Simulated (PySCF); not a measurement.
**RPA@BLYP/6-31G(d) (spherical functions, max memory mb 1860) run of O3 (ozone)**

Aim: the vertical singlet–triplet gap of O3 (ozone) at RPA@BLYP/6-31G* (spherical functions, max memory mb 1860), from 2 runs. The job is set up through a Python script.

The results are computed with PySCF 2.14.0.

### Step 1. Starting point

The species is O3 (3 atoms), typed as a singlet with charge 0. As SMILES, `O=[O+][O-]`. The coordinates come from a PBE0-D4/def2-TZVP relaxation.

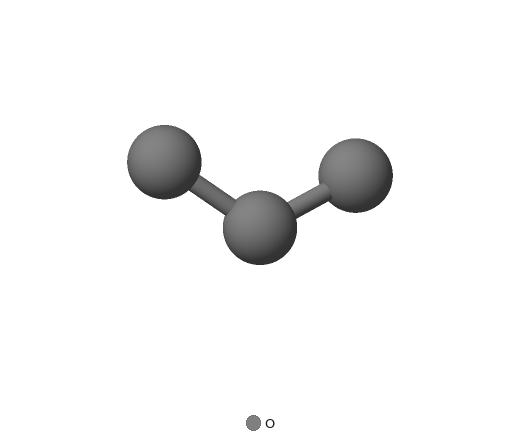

The structure, seen from a chosen angle (oxygen grey).

### Step 2. A single-point energy at RPA@BLYP/6-31G(d) (spherical functions, max memory mb 1860)

Contents of job.py:

```python
# O=[O+][O-]
from pyscf import gto, dft
from pyscf.gw.rpa import RPA

mol = gto.M(
    atom=[
    ('O', (0.848700, -0.535900, 0.409500)),
    ('O', (-0.228900, -0.317600, -0.159400)),
    ('O', (-0.619800, 0.853500, -0.250100)),
],
    verbose=3,
    spin=0,
    charge=0,
    max_memory=1860,
    basis='6-31g*',
)

ks = dft.RKS(mol)
ks.xc = 'blyp'
ks.grids.level = 8
ks.conv_tol = 1e-10
ks.kernel()
if not ks.converged:
    ks = ks.newton().run(ks.mo_coeff, ks.mo_occ)

rpa = RPA(ks, frozen=3)
rpa.kernel()
e_exx = ks.to_hf().energy_tot(ks.make_rdm1())
etot = e_exx + rpa.e_corr
print('E = %.10f Eh' % etot)
```

Launch:

```sh
$ OMP_NUM_THREADS=1 python job.py
```

Standard output:

```text
converged SCF energy = -225.405661344972
E(RPA) = -225.055580282014  E_corr = -0.835258006912656  E_hf = -224.220322275101
E = -225.0531417731 Eh
```

Wall time 8.7 s (1 thread of AMD EPYC 7R43 (Zen 3), shared host); peak memory 0.26 GiB.

### Step 3. The triplet

Contents of job.py:

```python
from pyscf import gto, dft
from pyscf.gw.urpa import URPA

system = gto.M(
    atom='O 0.848700 -0.535900 0.409500; O -0.228900 -0.317600 -0.159400; O -0.619800 0.853500 -0.250100',
    max_memory=1860,
    verbose=4,
    basis='6-31g*',
    spin=2,
    charge=0,
)

mf = dft.UKS(system, xc='blyp')
mf.conv_tol = 1e-10
mf.grids.level = 8
mf.kernel()
if not mf.converged:
    mf = mf.newton().run(mf.mo_coeff, mf.mo_occ)

rpa = URPA(mf, frozen=3)
rpa.kernel()
e_exx = mf.to_hf().energy_tot(mf.make_rdm1())
e_tot = e_exx + rpa.e_corr
print('Final energy', e_tot)
```

Launch:

```sh
$ OMP_NUM_THREADS=1 python job.py
```

Standard output:

```text
PySCF version 2.14.0

[INPUT] num. atoms = 3
[INPUT] num. electrons = 24
[INPUT] charge = 0
[INPUT] spin (= nelec alpha-beta = 2S) = 2
[INPUT] symmetry False subgroup None
[INPUT] Mole.unit = angstrom
[INPUT] Symbol           X                Y                Z      unit          X                Y                Z       unit  Magmom
[INPUT]  1 O      0.848700000000  -0.535900000000   0.409500000000 AA    1.603810561918  -1.012704230154   0.773842848009 Bohr   0.0
[INPUT]  2 O     -0.228900000000  -0.317600000000  -0.159400000000 AA   -0.432558309913  -0.600177017162  -0.301222344256 Bohr   0.0
[INPUT]  3 O     -0.619800000000   0.853500000000  -0.250100000000 AA   -1.171252252005   1.612881247316  -0.472620503754 Bohr   0.0

nuclear repulsion = 70.6416483617444
number of shells = 18
number of NR pGTOs = 81
number of NR cGTOs = 42
basis = 6-31g*
ecp = {}

******** <class 'pyscf.dft.uks.UKS'> ********
method = UKS
initial guess = minao
damping factor = 0
level_shift factor = 0
DIIS = <class 'pyscf.scf.diis.CDIIS'>
diis_start_cycle = 1
diis_space = 8
diis_damp = 0
SCF conv_tol = 1e-10
SCF conv_tol_grad = None
SCF max_cycles = 50
direct_scf = True
direct_scf_tol = 1e-13
number electrons alpha = 13  beta = 11
XC library pyscf.dft.libxc version 7.0.0
    S. Lehtola, C. Steigemann, M. J.T. Oliveira, and M. A.L. Marques.,  SoftwareX 7, 1–5 (2018)
XC functionals = blyp
    A. D. Becke.,  Phys. Rev. A 38, 3098 (1988)
    C. Lee, W. Yang, and R. G. Parr.,  Phys. Rev. B 37, 785 (1988)
    B. Miehlich, A. Savin, H. Stoll, and H. Preuss.,  Chem. Phys. Lett. 157, 200 (1989)
radial grids:
    Treutler-Ahlrichs [JCP 102, 346 (1995); DOI:10.1063/1.469408] (M4) radial grids

[... 12 lines left out ...]
[... the frontier-level lines of each cycle are left out ...]
[... 5 lines left out ...]
[... 5 lines left out ...]
[... 5 lines left out ...]
[... 5 lines left out ...]
[... 5 lines left out ...]
[... 5 lines left out ...]
[... 5 lines left out ...]
[... 5 lines left out ...]
[... 5 lines left out ...]
[... 5 lines left out ...]
[... 5 lines left out ...]
[... 5 lines left out ...]
[... 2 lines left out ...]
SCF not converged.
SCF energy = -225.351278598594 after 50 cycles  <S^2> = 2.003793  2S+1 = 3.0025276
[... 25 lines left out ...]
becke partition: Becke, JCP 88, 2547 (1988); DOI:10.1063/1.454033
pruning grids: <function nwchem_prune>
grids dens level: 8
symmetrized grids: False
atomic radii adjust function: <function treutler_atomic_radii_adjust>
small_rho_cutoff = 0
******** <class 'pyscf.dft.uks.UKS'> Newton solver flags ********
SCF tol = 1e-10
conv_tol_grad = None
max. SCF cycles = 50
direct_scf = True
direct_scf_tol = 1e-13
max_cycle_inner = 12
max_stepsize = 0.05
ah_start_tol = 1e+09
ah_level_shift = 0
ah_conv_tol = 1e-12
ah_lindep = 1e-14
ah_start_cycle = 1
ah_max_cycle = 40
ah_grad_trust_region = 2.5
kf_interval = 4
kf_trust_region = 5
canonicalization = True
Set conv_tol_grad to 1e-05


Initial guess E= -225.351278598594  |g|= 6.8135e-05
macro= 0  E= -225.351278600732  delta_E= -2.13714e-09  |g|= 6.8135e-05  1 KF 4 JK
macro= 1  E= -225.351278600731  delta_E= 4.54747e-13  |g|= 8.82729e-07  1 KF 2 JK
Canonicalize SCF orbitals
macro X = 2  E=-225.351278600731  |g|= 8.82729e-07  total 3 KF 9 JK


converged SCF energy = -225.351278600731  <S^2> = 2.003793  2S+1 = 3.0025276
Default auxbasis cc-pvdz-ri is used for O 6-31g*

******** <class 'pyscf.gw.urpa.URPA'> ********
nocc = (np.int64(10), np.int64(8)), nmo = (39, 39)
frozen orbitals 3
mem_avail = 1714.62  mem_blk = 0.01  auxlen = 168

******** <class 'pyscf.df.df.DF'> ********
auxbasis = auxmol.basis = {'O': 'cc-pvdz-ri'}
Lowest orbital energy difference: ( 2.7026e-01,  1.9895e-02)
E(URPA) = -224.999584122039  E_corr = -0.801407305751954  E_hf = -224.198176816287
Final energy -224.99724243757908
```

Run time: 23 s. Hardware: 1 thread of AMD EPYC 7R43 (Zen 3), shared host; peak memory 0.57 GiB.

### Step 4. Summary of results

At RPA@BLYP/6-31G* (spherical functions, max memory mb 1860), 3 core orbitals frozen:

| quantity | value |
| --- | --- |
| singlet: total energy | -225.05314 Eh |
| singlet: dipole moment (BLYP Kohn–Sham density) | 0.60 D |
| singlet: HOMO energy (BLYP Kohn–Sham orbitals) | -7.10 eV |
| singlet: LUMO energy (BLYP Kohn–Sham orbitals) | -5.21 eV |
| singlet: HOMO–LUMO gap (BLYP Kohn–Sham orbitals) | 1.89 eV |
| singlet: RPA correlation energy (valence) | -835.3 mEh |
| triplet: total energy | -224.99724 Eh |
| triplet: dipole moment (BLYP Kohn–Sham density) | 0.48 D |
| triplet: HOMO energy (BLYP Kohn–Sham orbitals) (highest over α and β) | -5.49 eV |
| triplet: RPA correlation energy (valence) | -801.4 mEh |
| triplet: ⟨S²⟩ | 2.004 |
| vertical energy of the triplet above the singlet | 1.521 eV |

What this shows: At this shape the triplet lies 1.52 eV (35 kcal/mol) above the singlet.
